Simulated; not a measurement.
# Mg on the Ga site (charge -1) in GaP: levels by LDA and G0W0, part 2 of 2

Wanted: localised states, quasiparticle levels and excitons of Mg on the Ga site (charge -1) in GaP.

LDA, HSE06 and G0W0 in a supercell, plane waves, PAW. Known limits of the many-body steps: not at the basis limit; charged cell, levels uncorrected; no spin-orbit coupling.

So far. Step 3 (The perfect supercell: G0W0): The gap on the mesh goes from 1.50 eV to 1.98 eV, a correction of +0.48 eV. Between the two edge states, bare exchange in place of the xc potential would open the gap by 5.58 eV, and correlation takes back 5.09 eV. Step 4 (The perfect supercell: HSE06): The gap stands +0.79 eV against LDA.

## 7. The defect cell: G0W0, 2×2×2 mesh, 683 empty bands, screening to 85 eV, PAW set soft_1 files

This step: G0W0 on LDA, plane waves, PAW; PAW set soft_1.

Input file input.yaml:

```yaml
crystal:
  lattice:
    - [-5.4505, 5.4505, -5.4505]
    - [5.4505, 5.4505, 5.4505]
    - [5.4505, -5.4505, -5.4505]
  atoms:
    - { symbol: Mg, position: [0.0, 0.0, 0.0] }
    - { symbol: Ga, position: [0.2486194623, 0.5021909205, 0.2486194623] }
    - { symbol: Ga, position: [0.5, 0.0, 0.5] }
    - { symbol: Ga, position: [0.7464285418, 0.4978090795, 0.7464285418] }
    - { symbol: Ga, position: [0.7513805377, 0.2535714582, 0.0] }
    - { symbol: Ga, position: [0.0, 0.7513805377, 0.2535714582] }
    - { symbol: Ga, position: [0.2486194623, 0.2486194623, 0.5021909205] }
    - { symbol: Ga, position: [0.4978090795, 0.7464285418, 0.7464285418] }
    - { symbol: Ga, position: [0.5, 0.5, 0.0] }
    - { symbol: Ga, position: [0.7513805377, 0.0, 0.2535714582] }
    - { symbol: Ga, position: [0.0, 0.5, 0.5] }
    - { symbol: Ga, position: [0.2535714582, 0.0, 0.7513805377] }
    - { symbol: Ga, position: [0.2535714582, 0.7513805377, 0.0] }
    - { symbol: Ga, position: [0.5021909205, 0.2486194623, 0.2486194623] }
    - { symbol: Ga, position: [0.7464285418, 0.7464285418, 0.4978090795] }
    - { symbol: Ga, position: [0.0, 0.2535714582, 0.7513805377] }
    - { symbol: P, position: [0.0, 0.2604343988, 0.0] }
    - { symbol: P, position: [0.2508004363, 0.7525931615, 0.2508004363] }
    - { symbol: P, position: [0.4982072747, 0.2474068385, 0.4982072747] }
    - { symbol: P, position: [0.7395656012, 0.7395656012, 0.7395656012] }
    - { symbol: P, position: [0.7491995637, 0.5017927253, 0.0] }
    - { symbol: P, position: [0.0, 0.0, 0.2604343988] }
    - { symbol: P, position: [0.2474068385, 0.4982072747, 0.4982072747] }
    - { symbol: P, position: [0.5017927253, 0.0, 0.7491995637] }
    - { symbol: P, position: [0.5017927253, 0.7491995637, 0.0] }
    - { symbol: P, position: [0.7525931615, 0.2508004363, 0.2508004363] }
    - { symbol: P, position: [0.0, 0.7491995637, 0.5017927253] }
    - { symbol: P, position: [0.2508004363, 0.2508004363, 0.7525931615] }
    - { symbol: P, position: [0.2604343988, 0.0, 0.0] }
    - { symbol: P, position: [0.4982072747, 0.4982072747, 0.2474068385] }
    - { symbol: P, position: [0.7491995637, 0.0, 0.5017927253] }
    - { symbol: P, position: [0.0, 0.5017927253, 0.7491995637] }
total_charge: -1
kpoints:
  mp_grid: { grid: [2, 2, 2] }
hamiltonian:
  xc: lda
  pseudopotentials: { kind: paw, paw: { folder: soft_1 }, xc_functional: pbe }
scf:
  occupations: { method: fixed }
gw:
  n_empty_bands: 683
  ecut_chi: 85.0
  qp_bands: [v5, c5]
  screening: { model: contour_deformation }
```

Started as:

```
$ dft run input.yaml --threads 8 --pin off --max-ram 17510MiB --backend cpu --events-out ev --progress --plain --runs-dir out
```

Numbers of over 12 decimals in the logs are rounded to 6 here.

Output:

```text
[...]
Crystal: 32 atoms, lattice volume = 647.693 Å³
Basis set: ecut = 420 eV, 12623 PW (Γ)
Bands: 175, of which v1, the nominal top of the filled ones, is band 143 counted from 1 (142 counted from 0)
Symmetry: 24 space group operations
[...]
k-points: 3 of 8
[...]
SCF iter   1: F=—  HF=-69130.967972 eV  |F-HF|=—  |Δ(HF+E_count)|=         —  Δρ=4.08e-2  dr2=1.29e1  ethr=3.10e-3  ⟨swp⟩=5.7  Hψ=1682  notcnv=0  defer=88
[...]
SCF iter  10: F=-69127.426415 eV  HF=-69127.426415 eV  |F-HF|=4.85e-9  |Δ(HF+E_count)|=   8.80e-8  Δρ=2.88e-6  dr2=6.50e-8  ethr=3.50e-11  ⟨swp⟩=14.7  Hψ=2848  notcnv=0
SCF 1 converged in 10 iterations: F = -69127.426415 eV  dr2 = 6.50e-8
[...]
G₀W₀ screening: q 1/3
[... further progress lines ...]
[...]
SCF converged after 10 iterations
Free energy (F): -69127.426415 eV
[...]
Internal energy: -69127.426415 eV  (E = F + TS)
E sigma→0 (E₀):  -69127.426415 eV
Fermi energy:    6.803035 eV
[...]
--- Band table (eV) ---
  k-point 0: bands = [... 139 lower, 5.8764, 6.8030, 6.8030, 6.8030, 8.2314, 8.2314, 8.2314, 8.3383, ... 28 higher]
  k-point 1: bands = [... 139 lower, 5.5816, 5.9117, 6.4446, 6.6143, 8.7047, 8.8834, 9.2699, 9.3045, ... 28 higher]
  k-point 2: bands = [... 139 lower, 5.6181, 5.9967, 5.9967, 5.9967, 8.2310, 8.2310, 8.2310, 8.4864, ... 28 higher]
[...]
0   139      5.8764   -16.3348     1.8698   -14.3100  0.7507     5.7210     5.7214  root
     0   140      5.8764   -16.3348     1.8698   -14.3100  0.7507     5.7210     5.7214  root
     0   141      6.8030   -17.0306     1.5020   -15.4380  0.7593     6.7123     6.7125  root
     0   142      6.8030   -17.0306     1.5020   -15.4380  0.7593     6.7123     6.7125  root
     0   143      6.8030   -17.0306     1.5020   -15.4380  0.7593     6.7123     6.7125  root
     0   144      8.2314    -6.9357    -3.6195   -10.9703  0.7870     8.6491     8.6465  root
     0   145      8.2314    -6.9357    -3.6195   -10.9703  0.7870     8.6491     8.6465  root
     0   146      8.2314    -6.9357    -3.6195   -10.9703  0.7870     8.6491     8.6465  root
     0   147      8.3383    -9.9517    -3.8039   -14.5928  0.7750     9.1875     9.1756  root
     0   148      8.4167    -7.8521    -3.6828   -12.1277  0.7801     9.0150     9.0095  root
     1   139      5.3665   -16.1667     1.8512   -14.1827  0.7502     5.2333     5.2336  root
     1   140      5.5816   -15.7914     1.9193   -13.7022  0.7465     5.4111     5.4116  root
     1   141      5.9117   -16.0771     1.8822   -14.0216  0.7493     5.7379     5.7384  root
     1   142      6.4446   -16.9857     1.5344   -15.3729  0.7597     6.3661     6.3662  root
[...]
2   144      8.2310    -9.4028    -3.6619   -13.8320  0.7779     9.0077     8.9982  root
     2   145      8.2310    -9.4028    -3.6619   -13.8320  0.7779     9.0077     8.9982  root
     2   146      8.2310    -9.4028    -3.6619   -13.8320  0.7779     9.0077     8.9982  root
     2   147      8.4864    -8.8334    -3.7100   -13.2579  0.7780     9.2092     9.2009  root
     2   148      8.7203    -7.5416    -3.7018   -11.8452  0.7813     9.3278     9.3220  root
```

Run time: 5.4 min. Hardware: 8 threads of Arm Neoverse V2, shared host; peak memory 7.1 GiB; 41 min of CPU time.

This step gave:

```
bands summed                                 : 826
RPA ε∞ on this mesh (eigenvalues)            : 11.97, 11.97, 11.97
plane waves in the screening matrix          : 1157
q-points in the mesh                         : 8
G0W0, highest filled to lowest empty level   : 1.934 eV
k of the highest filled level                : 0, 0, 0
k of the lowest empty level                  : 0, 0, 0
the same at the start                        : 1.428 eV
Z of the highest filled level                : 0.7593
Z of the lowest empty level                  : 0.7870
least direct G0W0 gap on the computed points : 1.934 eV
```

The gap on the mesh goes from 1.43 eV to 1.93 eV, a correction of +0.51 eV. Between the two edge states, bare exchange in place of the xc potential would open the gap by 5.63 eV, and correlation takes back 5.12 eV.

Limits: finite bands, cutoff and mesh; charged cell, levels uncorrected; no spin-orbit coupling. v1 is the top filled band, c1 the lowest empty one. Levels before and after the correction, in eV, zero at the valence-band top of each column:

```
           conduction bottom  valence top
Kohn-Sham               1.43         0.00
     G0W0               1.93         0.00
```

```
             level  occupation  energy (eV)
Kohn-Sham  Γ v5-v4           2       -0.927
Kohn-Sham  Γ v3-v1           2        0.000
Kohn-Sham  Γ c1-c3           0        1.428
Kohn-Sham     Γ c4           0        1.535
Kohn-Sham     Γ c5           0        1.614
     G0W0  Γ v5-v4           2       -0.991
     G0W0  Γ v3-v1           2        0.000
     G0W0  Γ c1-c3           0        1.934
     G0W0     Γ c4           0        2.463
     G0W0     Γ c5           0        2.297
```

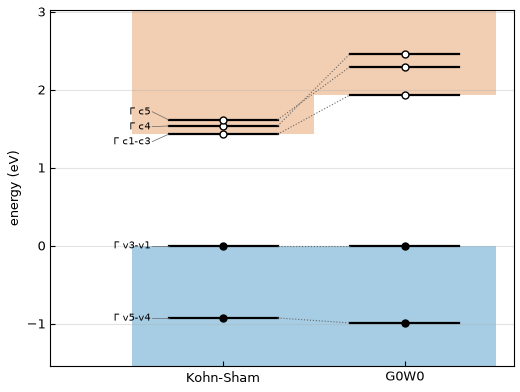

Levels before and after the correction. Shaded: valence and conduction bands. Filled marks are occupied levels, open marks empty ones.

## 8. The defect cell: HSE06

This step: DFT, HSE06, plane waves, PAW; PAW set soft_1.

Edit input.yaml of step 7 so:

```diff
@@ -42,10 +42,12 @@
 hamiltonian:
-  xc: lda
-  pseudopotentials: { kind: paw, paw: { folder: soft_1 }, xc_functional: pbe }
+  xc: hse06
+  pseudopotentials: { kind: paw, paw: { folder: soft_1 } }
 scf:
   occupations: { method: fixed }
-gw:
-  n_empty_bands: 683
-  ecut_chi: 85.0
-  qp_bands: [v5, c5]
-  screening: { model: contour_deformation }
+  n_extra_bands: 7
+output:
+  eigenvalues: true
+  write_density: true
+  write_potential: true
+  elf: true
+  volumetric_format: npy
```

Output:

```text
[...]
Crystal: 32 atoms, lattice volume = 647.693 Å³
Basis set: ecut = 420 eV, 12623 PW (Γ)
Bands: 150, of which v1, the nominal top of the filled ones, is band 143 counted from 1 (142 counted from 0)
Symmetry: 24 space group operations
[...]
k-points: 3 of 8
[...]
SCF iter   1: F=—  HF=-70767.621015 eV  |F-HF|=—  |Δ(HF+E_count)|=         —  Δρ=4.15e-2  dr2=1.36e1  ethr=1.00e-1  ⟨swp⟩=5.3  Hψ=1386  notcnv=0
[...]
SCF iter   7: F=-70765.851395 eV  HF=-70765.851497 eV  |F-HF|=1.02e-4  |Δ(HF+E_count)|=   3.55e-4  Δρ=1.29e-4  dr2=1.43e-4  ethr=1.65e-7  ⟨swp⟩=5.3  Hψ=1559  notcnv=0  defer=1
SCF 1 stopped early in 7 iterations: F = -70765.851395 eV  dr2 = 1.43e-4
[...]
Frozen-core exchange: fock
SCF iter   1: F=—  HF=-70782.856193 eV  |F-HF|=—  |Δ(HF+E_count)|=         —  Δρ=1.37e-2  dr2=4.99e-1  ethr=5.00e-7  ⟨swp⟩=9.7  Hψ=3248  notcnv=0
[...]
SCF iter   6: F=-70782.772637 eV  HF=-70782.772665 eV  |F-HF|=2.72e-5  |Δ(HF+E_count)|=   3.32e-4  Δρ=3.86e-5  dr2=8.60e-5  ethr=3.07e-7  ⟨swp⟩=3.7  Hψ=1134  notcnv=0
SCF 2 stopped early in 6 iterations: F = -70782.772637 eV  dr2 = 8.60e-5
hybrid outer 1: dexx = +1.671e-1 eV, tail = 7.43e-4 eV
[...]
Frozen-core exchange: fock
SCF iter   1: F=—  HF=-70782.769251 eV  |F-HF|=—  |Δ(HF+E_count)|=         —  Δρ=5.08e-5  dr2=1.88e-5  ethr=1.30e-6  ⟨swp⟩=3.3  Hψ=1100  notcnv=0
[...]
SCF iter   6: F=-70782.769299 eV  HF=-70782.769299 eV  |F-HF|=1.44e-8  |Δ(HF+E_count)|=   1.25e-7  Δρ=8.51e-7  dr2=2.86e-8  ethr=4.08e-11  ⟨swp⟩=4.3  Hψ=1418  notcnv=0
SCF 3 converged in 6 iterations: F = -70782.769299 eV  dr2 = 2.86e-8
[...]
Free energy (F): -70782.769295 eV
Frozen-core exchange: fock
[...]
Internal energy: -70782.769295 eV  (E = F + TS)
E sigma→0 (E₀):  -70782.769295 eV
Fermi energy:    6.595259 eV
[...]
--- Band table (eV) ---
  k-point 0: bands = [... 139 lower, 5.5882, 6.5953, 6.5953, 6.5953, 8.8162, 8.8162, 8.8162, 9.0960, ... 3 higher]
  k-point 1: bands = [... 139 lower, 5.3058, 5.6335, 6.2236, 6.3916, 9.3662, 9.5618, 10.0016, 10.0710, ... 3 higher]
  k-point 2: bands = [... 139 lower, 5.3372, 5.7053, 5.7053, 5.7053, 9.0242, 9.0242, 9.0242, 9.2462, ... 3 higher]
```

Elapsed: 85 s, on 8 threads; peak memory 6.8 GiB.

Numbers from this step:

- highest filled to lowest empty level: 2.221 eV
- highest filled level at: k = Γ
- lowest empty level at: k = Γ
- least direct gap: 2.221 eV
- exact-exchange fraction: 0.25

The gap stands +0.79 eV against LDA, and the conduction bottom moves to Γ.

## 9. Levels and corrections

Bands near the gap of the defect cell: share of density within 3 Å of the centre, width over the mesh, and mean G0W0 correction less that of v1. Within a degenerate set only the sum of the shares has meaning.

```
band  share near centre  LDA width (eV)  mean correction (eV)     Z
  v5               0.26            0.51                 −0.01  0.75
  v4               0.37            0.29                 −0.03  0.75
  v3               0.37            0.89                 −0.02  0.75
  v2               0.14            0.81                 +0.01  0.76
  v1               0.28            0.81                 +0.00  0.76
  c1               0.09            0.47                 +0.70  0.78
  c2               0.21            0.65                 +0.70  0.78
  c3               0.08            1.04                 +0.74  0.78
  c4               0.10            0.97                 +0.88  0.77
  c5               0.14            0.90                 +0.76  0.78
```

```
level  gap, perfect (eV)  highest filled to lowest empty, defect cell (eV)
  LDA               1.50                                              1.43
HSE06               2.29                                              2.22
 G0W0               1.98                                              1.93
```

## 10. Summary of results

- LDA, defect cell: 1.43 eV
- HSE06, defect cell: 2.22 eV
- G0W0, defect cell: 1.93 eV
- G0W0, perfect cell: 1.98 eV
- supercell: 32 atoms, 2×2×2 mesh
- known limits: not at the basis limit; charged cell, levels uncorrected; no spin-orbit coupling

No band shown gathers strongly near the centre, so the defect puts no clear level into the gap. G0W0 opens the host gap by +0.48 eV and the separation of highest filled and lowest empty level in the defect cell by +0.51 eV. Levels are vertical, at one geometry; charge transition levels would need relaxation in each state. The cell is charged and its levels carry no finite-size correction. The many-body steps are scalar-relativistic: spin-orbit coupling is not in them.

[Paths, hosts, dates, memory and timing lines, banners, echoed tables and standing remarks are left out of the program output.]

[Logs are printed without paths, hosts, clocks, repeated set-up lines and the standing remarks that a program may print on its own settings, such as how far it seeks lower states.]

[Runs of the session that timed out or met a known fault of the program may be left out.]

[Cells called generated may have been cut or substituted from an entry of the Crystallography Open Database or the Materials Project.]

[Hosts, paths, dates, database ids (printed as entryN), source tags and the programs' standing remarks are cut or masked in the printed files.]
